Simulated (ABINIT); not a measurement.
# Phonon branches of Rh

Rhodium (Rh) in the cubic space group Fm3̄m; a = 3.783 Å. The phonons were computed with PBEsol in ABINIT by linear response on a 4 × 4 × 4 mesh of wavevectors, at the computed lattice constants. The density of states is smoothed a little.

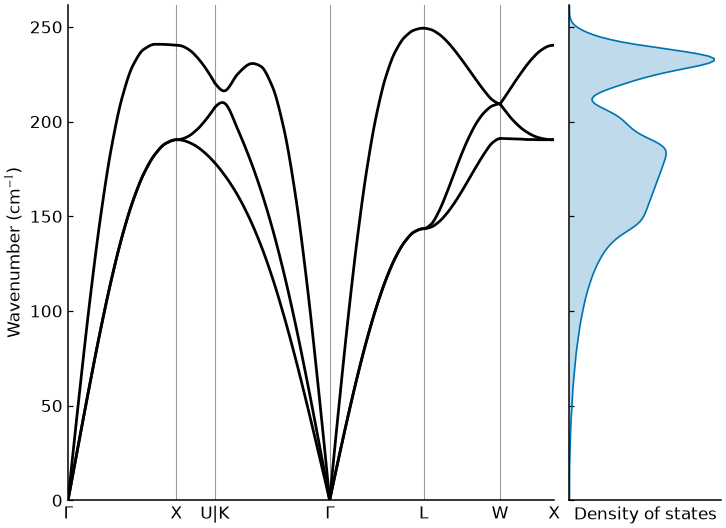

There is one atom in the primitive cell, so all three branches are acoustic. The top of the dispersion is 249 cm⁻¹, reached at L. The density of states peaks near 233 cm⁻¹; half of all modes lie below 181 cm⁻¹. Along Γ–X, for example, the two lowest branches coincide: they are the transverse acoustic pair, which reaches 190 cm⁻¹ at X. The slopes of the acoustic branches next to Γ give speeds of sound towards X of 3.5 km/s for the two transverse waves and 6.1 km/s for the longitudinal one.

| point | frequencies (cm⁻¹) |
| --- | --- |
| Γ | 0.0 (3×) |
| X | 190 (2×), 240 |
| U, K | 178, 207, 220 |
| L | 143 (2×), 249 |
| W | 191, 209 (2×) |

Measured cost of this study's runs, whether or not they are used above (ABINIT, PBEsol, Rh, 1 atom, k-mesh 12×12×12, cutoff 40 Ha), on shared hosts:

| run | q-mesh | hardware | wall time |
| --- | --- | --- | --- |
| single point | – | 4 MPI ranks of Arm Neoverse V1 | 13 s |
| phonons by linear response | 4×4×4 | 4 MPI ranks of Arm Neoverse V1 | 55 min |
| phonon dispersion | 4×4×4 | 1 thread of Arm Neoverse V1 | 0.52 s |

Each time is that of one step. Some steps read the files of earlier runs, which need not all be listed here.
